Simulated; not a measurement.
# Valence photoemission of 1T-SnO₂ trilayer: which shell makes which peak

1T-SnO₂ trilayer, with a = 3.234 Å in the plane. Computed with LDA (a plane-wave cutoff of 420 eV and 12 × 12 × 1 k-points). Each shell's density of states is weighted with its atomic cross section and its angular factor (linearly polarised light, analyser at 0°) and broadened (Gaussian of 0.2 eV, Lorentzian of 0.2 eV growing by 0.05 eV per eV of depth). Atoms further below the surface count less.

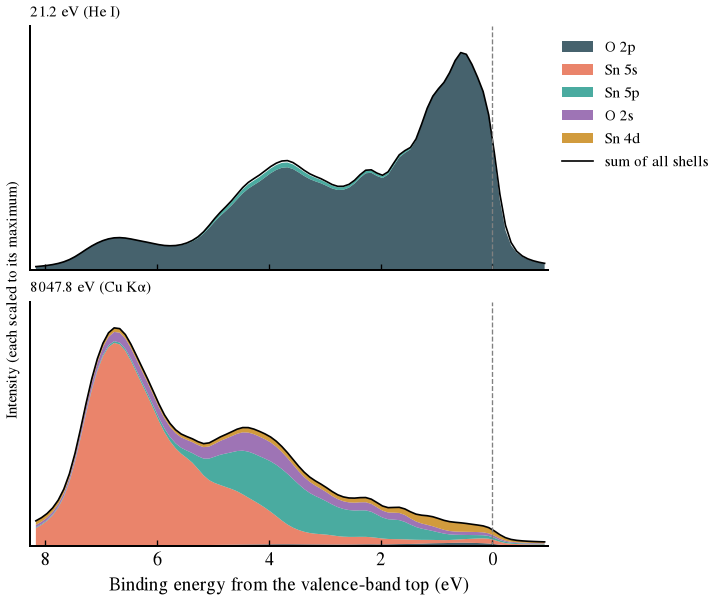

At 21.2 eV the plotted intensity is almost purely O 2p (98 %). At 8047.8 eV the plotted intensity is mainly Sn 5s (62 %) with Sn 5p (20 %) and O 2s (10 %). The share of Sn 5s grows the most on going to the higher photon energy. Between 21.2 and 8047.8 eV the cross section per electron falls by a factor of 2.9 × 10⁷ for O 2p and of 380 for Sn 5s. Other strong lines lie outside the plot: O 2s at 15.2 eV (with 8047.8 eV photons) and Sn 4d at 19.8 eV (with 8047.8 eV photons). Measured levels of such inner shells lie deeper. Spin–orbit coupling, left out here, splits the Sn 4d line.

The levels are Kohn–Sham ones, so measured peaks can lie elsewhere, and satellites and background are missing.

The run (SCF, states at listed k-points, fields at the nuclei and DOS, LDA, SnO2, 9 atoms, k-mesh 12×12×1, cutoff 420 eV) took 9.7 s on 4 threads of Intel Xeon Platinum 8488C (Sapphire Rapids), shared host.
